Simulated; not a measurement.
# NbAs2: element swaps in one structure, part 2 of 3

The structure type of NbAs2 is kept and its elements are changed: As → Sb. Wanted are volume, gap and formation energy of each.

DFT r2SCAN, scalar-relativistic, plane waves, PAW. The steps go on from the part before.

## (4) Coarse relaxation (NbSb2)

The input, input.yaml:

```yaml
crystal:
  lattice:
    - [4.9990770912, -1.8215889601, -0.0088785434]
    - [4.9990770912, 1.8215889601, -0.0088785434]
    - [-4.1015005667, 0.0, 7.2877998828]
  atoms:
    - { symbol: Nb, position: [0.1573211438, 0.1573211438, 0.1965332731] }
    - { symbol: Nb, position: [0.8426788562, 0.8426788562, 0.8034667269] }
    - { symbol: Sb, position: [0.4051778098, 0.4051778098, 0.1050514567] }
    - { symbol: Sb, position: [0.5948221902, 0.5948221902, 0.8949485433] }
    - { symbol: Sb, position: [0.8594070139, 0.8594070139, 0.4713876454] }
    - { symbol: Sb, position: [0.1405929861, 0.1405929861, 0.5286123546] }
basis:
  ecutwfc: 500
kpoints:
  mp_grid: { grid: [6, 6, 4] }
hamiltonian:
  xc: r2scan
scf:
  occupations: { method: gaussian, width: 0.1 }
output:
  forces: true
  stress: true
  eigenvalues: true
relax:
  adjacent_minimum: "off"
  f_tol: 0.05
  max_steps: 60
  cell: { stress_tol: 0.5 }
```

Started as:

```sh
> dft run input.yaml --threads 1 --pin off --max-ram 2560MiB --backend cpu --events-out ev --progress --plain --runs-dir out
```

Standard output:

```text
Warning: RAYON_NUM_THREADS=1 ignored (pool sized by the plan → 1); use --threads N
Engine: dft, x86_64-unknown-linux-gnu
Pseudopotentials: kind: paw
Pseudopotential: Nb, paw, valence charge 13, recommended cutoff 500 eV (meta_gga), Nb.paw
Pseudopotential: Sb, paw, valence charge 15, recommended cutoff 500 eV (meta_gga), Sb.paw
Functional definition: r2SCAN
  parameter k0 = 0.174
  parameter k1 = 0.065
  parameter a1 = 4.9479
  exchange = r2scan_x(k0 = k0, k1 = k1, a1 = a1)
  correlation = r2scan_c
Crystal: 6 atoms, lattice volume = 132.597 Å³
Basis set: ecut = 500 eV, 3389 PW (Γ), exchange–correlation on 160×160×256 points (64 copies of the dense FFT grid, shifted against one another)
Bands: 52, of which v1, the nominal top of the filled ones, is band 43 counted from 1 (42 counted from 0)
Symmetry: 4 space group operations
Space group: C2/m (ITA 12), of the structure as read, at distance tolerance 5.1e-5 Å
k-points: 47 of 144
Non-local potential: Nb, projectors of the file, l = 0: 3, l = 1: 2, l = 2: 2, l = 3: 1
Non-local potential: Sb, projectors of the file, l = 0: 2, l = 1: 2, l = 2: 2, l = 3: 2
PAW form: soft (Blöchl's): semilocal exchange-correlation on the pseudo side does not see the compensation charge
PAW frozen core: Nb, regenerated for the run's functional (the file was generated under x = pbe(κ = 0.804, μ = 0.2195149727645171), c = pbe(β = 0.06672455060314922))
PAW frozen core: Sb, regenerated for the run's functional (the file was generated under x = pbe(κ = 0.804, μ = 0.2195149727645171), c = pbe(β = 0.06672455060314922))
PAW one-centre angular grid: Nb, 590 points (default); XC on 160 Gauss nodes
PAW one-centre angular grid: Sb, 590 points (default); XC on 160 Gauss nodes
Initial density: superposition of atomic densities (neutral atoms: chi_scale 0, normalization atom), corrected by the library's trained network
Initial wavefunctions: pseudopotential atomic-orbital guess
Functional: x = r2scan, c = r2scan; τ floored in thin density (d = 2e-4 eV/Å³)
SCF iter   1: F=—  HF=-35125.362345 eV  |F-HF|=—  |Δ(HF+E_count)|=         —  Δρ=1.04e-2  dr2=2.15e-1  dr2_τ=3.31e-2  ethr=1.77e-3  ⟨swp⟩=7.3  Hψ=9497  notcnv=0
preconditioner: auto → Resta (q_TF=auto, 2.538 Å⁻¹)  ε∞=6.7  [insulator: Δε(μ)=0.107 eV  Ē_g=7.393 eV  σ=0.100 eV  W_gap=0.52  n_scr=32 (ndim 8)  ℏωp=17.7 eV  f_vac=0.000  D(μ)=0.66/eV (n_scr^D=2)  ε∞_Penn≈6.7]
SCF iter   2: F=—  HF=-35125.419158 eV  |F-HF|=—  |Δ(HF+E_count)|=   5.68e-2  Δρ=4.50e-3  dr2=1.43e-2  dr2_τ=8.13e-3  ethr=2.50e-4  ⟨swp⟩=2.0  Hψ=3670  notcnv=0  defer=115
preconditioner: auto → Kerker (q_TF=auto, 2.538 Å⁻¹)  [metal: Δε(μ)=0.088 eV  Ē_g=7.311 eV  σ=0.100 eV  W_gap=0.46  n_scr=32 (ndim 8)  ℏωp=17.7 eV  f_vac=0.000  D(μ)=0.57/eV (n_scr^D=2)]
SCF iter   3: F=—  HF=-35125.425753 eV  |F-HF|=—  |Δ(HF+E_count)|=   6.59e-3  Δρ=2.77e-3  dr2=5.81e-3  dr2_τ=1.76e-4  ethr=1.67e-5  ⟨swp⟩=1.6  Hψ=2419  notcnv=0  defer=115
SCF iter   4: F=—  HF=-35125.429335 eV  |F-HF|=—  |Δ(HF+E_count)|=   3.58e-3  Δρ=4.12e-4  dr2=4.26e-4  dr2_τ=1.24e-5  ethr=6.76e-6  ⟨swp⟩=2.0  Hψ=4257  notcnv=0  defer=115
SCF iter   5: F=—  HF=-35125.429419 eV  |F-HF|=—  |Δ(HF+E_count)|=   8.32e-5  Δρ=9.69e-5  dr2=2.14e-5  dr2_τ=2.35e-6  ethr=4.96e-7  ⟨swp⟩=2.0  Hψ=2980  notcnv=0  defer=115
SCF iter   6: F=—  HF=-35125.429355 eV  |F-HF|=—  |Δ(HF+E_count)|=   6.39e-5  Δρ=3.35e-5  dr2=2.23e-6  dr2_τ=1.16e-7  ethr=2.49e-8  ⟨swp⟩=2.0  Hψ=3035  notcnv=0  defer=115
SCF iter   7: F=—  HF=-35125.429356 eV  |F-HF|=—  |Δ(HF+E_count)|=   9.54e-7  Δρ=7.81e-6  dr2=1.19e-7  dr2_τ=9.92e-9  ethr=2.59e-9  ⟨swp⟩=2.0  Hψ=3035  notcnv=0  defer=115
SCF iter   8: F=-35125.429356 eV  HF=-35125.429356 eV  |F-HF|=9.53e-10  |Δ(HF+E_count)|=   3.68e-8  Δρ=2.29e-6  dr2=9.64e-9  dr2_τ=4.25e-10  ethr=1.16e-10  ⟨swp⟩=9.8  Hψ=9153  notcnv=0
SCF 1 converged in 8 iterations: F = -35125.429356 eV  dr2 = 9.64e-9
relax step   1: F+E_penalty+E_count = -35125.42935565 eV  Δ(F+E_penalty+E_count) = +0.000e0 eV  max|allowed force component| = 1.425e0 eV/Å  Δτ_max = 0.0000 Å  P = +4.890 GPa  Ω = 132.597 Å³  (8 SCF iters, dr2 threshold 1.00e-7 eV, accepted)
Crystal: 6 atoms, lattice volume = 141.902 Å³
Basis set: ecut = 500 eV, 3589 PW (Γ), exchange–correlation on 160×160×256 points (64 copies of the dense FFT grid, shifted against one another)
Initial density: handed on by an earlier stage of this run
Initial wavefunctions: those handed on with the density
iter 1 solved again at ethr=2.45e-4 eV; its pass at ethr=3.10e-3 eV (dr2=2.10e-1 eV) is discarded
SCF iter   1: F=—  HF=-35123.665885 eV  |F-HF|=—  |Δ(HF+E_count)|=         —  Δρ=9.69e-3  dr2=2.10e-1  dr2_τ=3.19e0  ethr=2.45e-4  ⟨swp⟩=1.6  Hψ=12772  notcnv=0
preconditioner: auto → Kerker (q_TF=auto, 2.510 Å⁻¹)  [metal: Δε(μ)=0.038 eV  Ē_g=6.860 eV  σ=0.100 eV  W_gap=0.21  n_scr=38 (ndim 8)  ℏωp=17.1 eV  f_vac=0.000  D(μ)=1.09/eV (n_scr^D=2)]
SCF iter   2: F=—  HF=-35125.532195 eV  |F-HF|=—  |Δ(HF+E_count)|=    1.87e0  Δρ=7.57e-3  dr2=1.00e-1  dr2_τ=1.92e-3  ethr=2.44e-4  ⟨swp⟩=3.0  Hψ=5262  notcnv=0
SCF iter   3: F=—  HF=-35125.531718 eV  |F-HF|=—  |Δ(HF+E_count)|=   4.77e-4  Δρ=2.94e-3  dr2=2.08e-2  dr2_τ=9.82e-4  ethr=1.17e-4  ⟨swp⟩=2.2  Hψ=3592  notcnv=0
SCF iter   4: F=—  HF=-35125.532790 eV  |F-HF|=—  |Δ(HF+E_count)|=   1.07e-3  Δρ=8.93e-4  dr2=1.60e-3  dr2_τ=1.97e-4  ethr=2.42e-5  ⟨swp⟩=2.0  Hψ=3072  notcnv=0
SCF iter   5: F=—  HF=-35125.532906 eV  |F-HF|=—  |Δ(HF+E_count)|=   1.16e-4  Δρ=5.74e-4  dr2=6.23e-4  dr2_τ=3.08e-5  ethr=1.86e-6  ⟨swp⟩=1.9  Hψ=2989  notcnv=0
SCF iter   6: F=—  HF=-35125.532982 eV  |F-HF|=—  |Δ(HF+E_count)|=   7.62e-5  Δρ=2.20e-4  dr2=9.66e-5  dr2_τ=2.23e-6  ethr=7.25e-7  ⟨swp⟩=2.0  Hψ=2876  notcnv=0
SCF iter   7: F=—  HF=-35125.532920 eV  |F-HF|=—  |Δ(HF+E_count)|=   6.21e-5  Δρ=7.96e-5  dr2=1.35e-5  dr2_τ=4.16e-7  ethr=1.12e-7  ⟨swp⟩=2.0  Hψ=3987  notcnv=0
SCF iter   8: F=—  HF=-35125.532921 eV  |F-HF|=—  |Δ(HF+E_count)|=   4.86e-7  Δρ=2.91e-5  dr2=2.03e-6  dr2_τ=5.68e-8  ethr=1.56e-8  ⟨swp⟩=2.0  Hψ=2867  notcnv=0
SCF iter   9: F=-35125.532920 eV  HF=-35125.532920 eV  |F-HF|=2.28e-7  |Δ(HF+E_count)|=   1.32e-7  Δρ=1.25e-5  dr2=4.02e-7  dr2_τ=1.10e-8  ethr=6.98e-10  ⟨swp⟩=8.4  Hψ=9468  notcnv=0
SCF 2 converged in 9 iterations: F = -35125.532920 eV  dr2 = 4.02e-7
relax step   2: F+E_penalty+E_count = -35125.53292023 eV  Δ(F+E_penalty+E_count) = -1.036e-1 eV  max|allowed force component| = 5.392e-1 eV/Å  Δτ_max = 0.1367 Å  P = -3.004 GPa  Ω = 141.902 Å³  energy of the carried Pulay correction = -1.983e-3 eV  (9 SCF iters, dr2 threshold 6.00e-7 eV, accepted)
Crystal: 6 atoms, lattice volume = 138.559 Å³
Basis set: ecut = 500 eV, 3503 PW (Γ), exchange–correlation on 160×160×256 points (64 copies of the dense FFT grid, shifted against one another)
iter 1 solved again at ethr=4.63e-5 eV; its pass at ethr=3.10e-3 eV (dr2=3.98e-2 eV) is discarded
SCF iter   1: F=—  HF=-35125.347719 eV  |F-HF|=—  |Δ(HF+E_count)|=         —  Δρ=4.25e-3  dr2=4.00e-2  dr2_τ=5.91e-1  ethr=4.63e-5  ⟨swp⟩=1.0  Hψ=12380  notcnv=0
preconditioner: auto → Kerker (q_TF=auto, 2.520 Å⁻¹)  [metal: Δε(μ)=0.035 eV  Ē_g=7.062 eV  σ=0.100 eV  W_gap=0.20  n_scr=38 (ndim 8)  ℏωp=17.3 eV  f_vac=0.000  D(μ)=1.07/eV (n_scr^D=2)]
SCF iter   2: F=—  HF=-35125.665720 eV  |F-HF|=—  |Δ(HF+E_count)|=   3.18e-1  Δρ=3.09e-3  dr2=1.93e-2  dr2_τ=3.28e-4  ethr=4.63e-5  ⟨swp⟩=2.0  Hψ=4888  notcnv=0
SCF iter   3: F=—  HF=-35125.665913 eV  |F-HF|=—  |Δ(HF+E_count)|=   1.93e-4  Δρ=7.54e-4  dr2=1.77e-3  dr2_τ=2.08e-4  ethr=2.25e-5  ⟨swp⟩=2.1  Hψ=3144  notcnv=0
SCF iter   4: F=—  HF=-35125.665772 eV  |F-HF|=—  |Δ(HF+E_count)|=   1.41e-4  Δρ=4.91e-4  dr2=2.66e-4  dr2_τ=2.23e-5  ethr=2.06e-6  ⟨swp⟩=2.0  Hψ=2908  notcnv=0
SCF iter   5: F=—  HF=-35125.665781 eV  |F-HF|=—  |Δ(HF+E_count)|=   8.33e-6  Δρ=2.21e-4  dr2=7.56e-5  dr2_τ=4.76e-6  ethr=3.09e-7  ⟨swp⟩=2.0  Hψ=2848  notcnv=0
SCF iter   6: F=—  HF=-35125.665799 eV  |F-HF|=—  |Δ(HF+E_count)|=   1.86e-5  Δρ=6.08e-5  dr2=6.24e-6  dr2_τ=8.94e-7  ethr=8.79e-8  ⟨swp⟩=2.0  Hψ=2983  notcnv=0
SCF iter   7: F=-35125.665801 eV  HF=-35125.665801 eV  |F-HF|=8.05e-8  |Δ(HF+E_count)|=   2.14e-6  Δρ=1.87e-5  dr2=5.72e-7  dr2_τ=2.30e-8  ethr=6.98e-10  ⟨swp⟩=4.5  Hψ=12215  notcnv=0
SCF 3 converged in 7 iterations: F = -35125.665801 eV  dr2 = 5.72e-7
relax step   3: F+E_penalty+E_count = -35125.66580143 eV  Δ(F+E_penalty+E_count) = -1.329e-1 eV  max|allowed force component| = 2.690e-1 eV/Å  Δτ_max = 0.0546 Å  P = -0.710 GPa  Ω = 138.559 Å³  energy of the carried Pulay correction = -1.286e-3 eV  (7 SCF iters, dr2 threshold 6.00e-7 eV, accepted)
[... 11 lines left out ...]
relax step   4: F+E_penalty+E_count = -35125.65885700 eV  Δ(F+E_penalty+E_count) = +6.944e-3 eV  max|allowed force component| = 1.182e-1 eV/Å  Δτ_max = 0.0251 Å  P = +0.193 GPa  Ω = 136.690 Å³  energy of the carried Pulay correction = -8.891e-4 eV  (6 SCF iters, dr2 threshold 6.00e-7 eV, rejected (line search))
[... 15 lines left out ...]
relax step   5: F+E_penalty+E_count = -35125.67570857 eV  Δ(F+E_penalty+E_count) = -9.907e-3 eV  max|allowed force component| = 4.374e-2 eV/Å  Δτ_max = 0.0213 Å  P = +0.108 GPa  Ω = 137.376 Å³  energy of the carried Pulay correction = -1.035e-3 eV  (9 SCF iters, accepted)
Initial wavefunctions: pseudopotential atomic-orbital guess (no wavefunctions were taken with the density)
iter 1 solved again at ethr=6.35e-8 eV; its pass at ethr=3.10e-3 eV (dr2=5.46e-5 eV) is discarded
SCF iter   1: F=—  HF=-35125.676934 eV  |F-HF|=—  |Δ(HF+E_count)|=         —  Δρ=7.27e-5  dr2=8.06e-7  dr2_τ=8.85e-6  ethr=6.35e-8  ⟨swp⟩=4.0  Hψ=16625  notcnv=0
preconditioner: auto → Kerker (q_TF=auto, 2.523 Å⁻¹)  [metal: Δε(μ)=0.091 eV  Ē_g=7.103 eV  σ=0.100 eV  W_gap=0.45  n_scr=38 (ndim 8)  ℏωp=17.4 eV  f_vac=0.000  D(μ)=0.91/eV (n_scr^D=2)]
SCF iter   2: F=—  HF=-35125.676870 eV  |F-HF|=—  |Δ(HF+E_count)|=   6.39e-5  Δρ=3.85e-5  dr2=2.34e-7  dr2_τ=2.96e-7  ethr=9.37e-10  ⟨swp⟩=2.0  Hψ=4465  notcnv=0
SCF iter   3: F=—  HF=-35125.676871 eV  |F-HF|=—  |Δ(HF+E_count)|=   1.27e-6  Δρ=3.03e-6  dr2=1.71e-8  dr2_τ=4.56e-9  ethr=2.72e-10  ⟨swp⟩=2.0  Hψ=4466  notcnv=0
SCF iter   4: F=-35125.676871 eV  HF=-35125.676871 eV  |F-HF|=3.27e-10  |Δ(HF+E_count)|=   1.20e-9  Δρ=1.09e-6  dr2=1.28e-9  dr2_τ=2.52e-10  ethr=6.98e-12  ⟨swp⟩=6.0  Hψ=8919  notcnv=0
SCF 6 converged in 4 iterations: F = -35125.676871 eV  dr2 = 1.28e-9
relax step   6: F+E_penalty+E_count = -35125.67687116 eV  Δ(F+E_penalty+E_count) = -1.163e-3 eV  max|allowed force component| = 4.369e-2 eV/Å  Δτ_max = 0.0000 Å  P = +0.113 GPa  Ω = 137.376 Å³  stress off target by 1.89e-1 GPa  SCF on the basis re-selected at this cell (its energy is not comparable with the rows above)  (4 SCF iters)
basis re-selected at this cell: Δ(F+E_penalty+E_count) = -1.163e-3 eV, ΔP = +0.005 GPa vs the last step (what re-selecting the basis moved, of the pressure what is left beyond the Pulay correction that the steps carried, after the strain that the cell walked since its last selection, with what the two solves' SCF thresholds leave and, on support functions, any second-order correction that the steps lacked; it is no measure of the basis error at this ecutwfc). This SCF's stress stands 1.89e-1 GPa from its target on what of the cell is left free (relax.cell.stress_tol is 5.00e-1 GPa) and its largest allowed force component is 4.37e-2 eV/Å (relax.f_tol is 5.00e-2 eV/Å): within both
SCF converged after 4 iterations
Free energy (F): -35125.676871 eV
Harris-Foulkes:  -35125.676871 eV  (|F-HF|=3.27e-10)
Internal energy: -35125.672336 eV  (E = F + TS)
E sigma→0 (E₀):  -35125.674604 eV
Entropy (-TS):   -0.004535 eV (-0.756 meV/atom)
Fermi energy:    13.761203 eV
--- Per-component energies (eV) ---
  E_band       = -749.944268
  E_kinetic    = 1614.833291
  E_local      = -7238.281710  (includes V_loc(G=0)·N_el)
  E_nonlocal   = 1697.001530
  E_hartree    = 3129.788721
  E_xc         = -849.781765
  E_vxc        = -885.035661  (∫ρ·V_xc dr)
  E_paw        = -24594.854943  (= ΣΔE_a)
  E_vpaw       = -2254.787113  (= ΣTr[D̂ρ^β])
  E_aug_tail   = 0.000006  (compensation charges beyond the density's cutoff)
  E_vtau       = 56.747872  (kinetic-family band-sum trace: ∫τ·v_τ [+ j·A + Jᵃ·Aᵃ] dr)
  E_ewald      = -8886.016754
  E_core_change = 1.639286  (= ΣΔE_core)
  E_smearing   = -0.004535  (= −TS)
  E_closure    = -0.000000  (closes the sum)
  Σ components = -35125.676871   (vs F -35125.676871, Δ=0.00e0)
--- Forces (eV/Å), atoms counted from 1 ---
  atom   1  Nb    -0.01226038     0.00000000    -0.04368888
  atom   2  Nb     0.01226038     0.00000000     0.04368888
  atom   3  Sb    -0.01184284     0.00000000     0.02380375
  atom   4  Sb     0.01184284     0.00000000    -0.02380375
  atom   5  Sb    -0.01406797     0.00000000    -0.00944889
  atom   6  Sb     0.01406797     0.00000000     0.00944889
  max |Σ_I F_I| component: 1.04e-17 eV/Å
--- Stress (GPa, compression-positive) ---
        0.187931      -0.000000       0.009097
       -0.000000       0.058431      -0.000000
        0.009097      -0.000000       0.093214
  P = ⅓ Tr σ = 0.1132 GPa (1.132 kbar)
--- Band table (eV; the first three rows and the last of 47) ---
  k-point 0: bands = ["-43.1091", "-43.0911", "-18.5635", "-18.5177", "-18.4908", "-18.4798", "-18.4644", "-18.3567", "-16.0704", "-15.9983", "-15.9567", "-15.9396", "-15.9035", "-15.8686", "-15.8627", "-15.8535", "-15.8500", "-15.8016", "-15.7134", "-15.7056", "-15.6951", "-15.6830", "-15.6692", "-15.6601", "-15.6586", "-15.6562", "-15.6492", "-15.6078", "0.9016", "2.8684", "4.6983", "6.1892", "8.1156", "8.9992", "9.5135", "11.1193", "12.0286", "12.0675", "12.1125", "12.2807", "12.8281", "12.8546", "13.3838", "14.3235", "15.2289", "16.0975", "16.2069", "16.8072", "16.9289", "16.9354", "17.9534", "18.1880"]
  k-point 1: bands = ["-43.1090", "-43.0912", "-18.5654", "-18.5154", "-18.4897", "-18.4816", "-18.4655", "-18.3551", "-16.0703", "-15.9984", "-15.9569", "-15.9393", "-15.9034", "-15.8686", "-15.8628", "-15.8527", "-15.8498", "-15.8014", "-15.7143", "-15.7059", "-15.6950", "-15.6832", "-15.6691", "-15.6603", "-15.6591", "-15.6561", "-15.6490", "-15.6077", "1.0592", "2.4564", "4.9331", "6.2307", "8.3211", "9.1435", "9.4667", "11.3385", "11.4306", "11.8414", "12.2247", "12.3025", "12.9229", "12.9413", "13.0950", "14.4002", "15.4109", "15.5292", "16.0553", "16.6777", "16.9386", "17.0727", "18.1405", "18.3310"]
  k-point 2: bands = ["-43.1090", "-43.0912", "-18.5672", "-18.5130", "-18.4885", "-18.4835", "-18.4668", "-18.3534", "-16.0702", "-15.9985", "-15.9571", "-15.9390", "-15.9032", "-15.8686", "-15.8628", "-15.8519", "-15.8496", "-15.8013", "-15.7152", "-15.7062", "-15.6950", "-15.6834", "-15.6691", "-15.6605", "-15.6597", "-15.6561", "-15.6488", "-15.6076", "1.3261", "1.9954", "5.0939", "6.2662", "8.7175", "9.0377", "9.7687", "10.5110", "11.8216", "11.8781", "12.0158", "12.1723", "12.6809", "13.0429", "13.5786", "13.8343", "15.4451", "15.7491", "15.7662", "16.5622", "16.8999", "17.0552", "18.0607", "18.1945"]
  k-point 46: bands = ["-43.1090", "-43.0911", "-18.5645", "-18.5181", "-18.4879", "-18.4857", "-18.4631", "-18.3574", "-16.1038", "-16.0662", "-15.9509", "-15.8956", "-15.8755", "-15.8723", "-15.8502", "-15.8477", "-15.8190", "-15.8182", "-15.7270", "-15.7137", "-15.6899", "-15.6736", "-15.6674", "-15.6674", "-15.6666", "-15.6528", "-15.6292", "-15.6175", "2.2828", "2.6000", "4.0047", "4.0362", "8.1988", "8.4742", "11.5731", "11.9303", "12.0841", "12.1857", "12.4315", "12.7877", "13.2424", "13.2860", "13.7786", "14.1221", "14.9427", "15.4626", "15.5611", "16.5105", "16.8072", "16.8482", "17.8070", "18.1289"]
--- Relaxed structure (5 steps of the walk, 4 accepted, 1 SCFs on fresh bases) ---
  F+E_penalty+E_count = -35125.67687116 eV   max|allowed force component| = 4.369e-2 eV/Å   (the final SCF, on the basis selected at the relaxed cell)
  cell:  # Å, volume = 137.3759 Å³
    - [5.139798248829694, -1.8385177486719986, -0.004615670928675708]
    - [5.139798248829694, 1.8385177486719986, -0.004615670928675708]
    - [-4.210767829560804, 9.27188821986633e-18, 7.272648262590412]
  atoms:
    - { symbol: Nb, position: [0.15215043430739358, 0.15215043430739358, 0.1912906082588154] }
    - { symbol: Nb, position: [0.8478495656926066, 0.8478495656926066, 0.8087093917411848] }
    - { symbol: Sb, position: [0.40460820119271906, 0.40460820119271906, 0.10879422134405504] }
    - { symbol: Sb, position: [0.5953917988072811, 0.5953917988072811, 0.8912057786559452] }
    - { symbol: Sb, position: [0.8513972425713539, 0.8513972425713539, 0.46491228253453726] }
    - { symbol: Sb, position: [0.1486027574286461, 0.1486027574286461, 0.5350877174654629] }
```

It took 2.5 min on 1 thread of Oxide Virtual Turin-like (Zen 5), shared host; peak memory 1.1 GiB.

Relaxation path:

```
step  E - E(step 1) (eV/cell)  largest force component (eV/Å)  pressure (GPa)  volume (Å³)
   1                   0.0000                          1.4251            4.89       132.60
   2                  -0.1036                          0.5392           -3.00       141.90
   3                  -0.2364                          0.2690           -0.71       138.56
   4                  -0.2295                          0.1182            0.19       136.69
   5                  -0.2464                          0.0437            0.11       137.38
   6                  -0.2475                          0.0437            0.11       137.38
```

Step 1 is the start. Step 6 repeats the geometry before it on a plane-wave basis chosen anew for that cell, so its energy need not be comparable with the rows above. Step 4 was tried and not accepted.

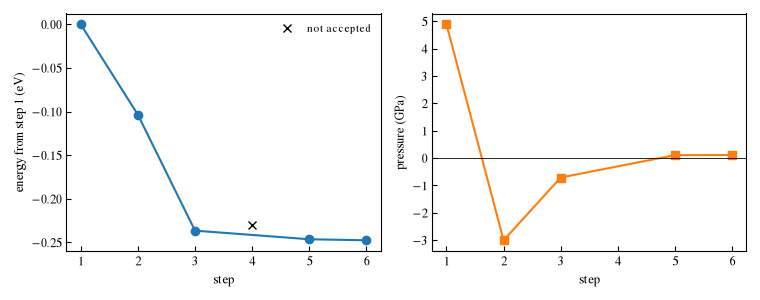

Energy and pressure along the relaxation.

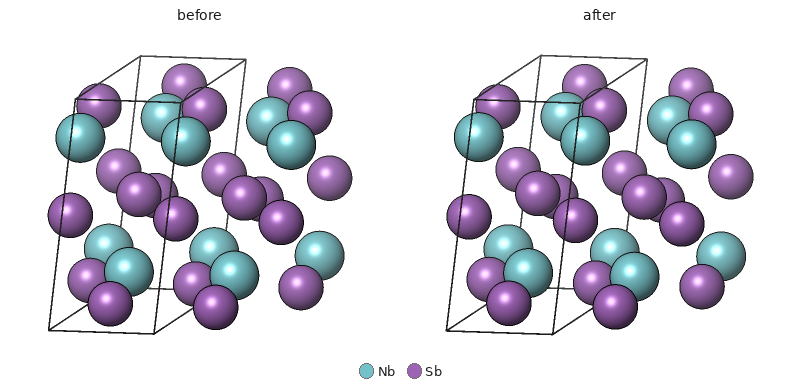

Before and after, at one scale.

Lengths and angles in the start's conventional setting:

|  | before | after | change |
| --- | --- | --- | --- |
| a (Å) | 9.998 | 10.280 | +2.8 % |
| b (Å) | 3.643 | 3.677 | +0.9 % |
| c (Å) | 8.363 | 8.404 | +0.5 % |
| β (°) | 119.47 | 120.12 | +0.5 % |
| volume (Å³/atom) | 22.10 | 22.90 | +3.6 % |
| shortest distance (Å) | 2.609 | 2.806 | +7.5 % |
| space group (0.01 Å) | C2/m | C2/m | same |

Forces and stress were held to the start's 4 operations: a distortion of lower symmetry was not tested.

[end of part 2 of 3]
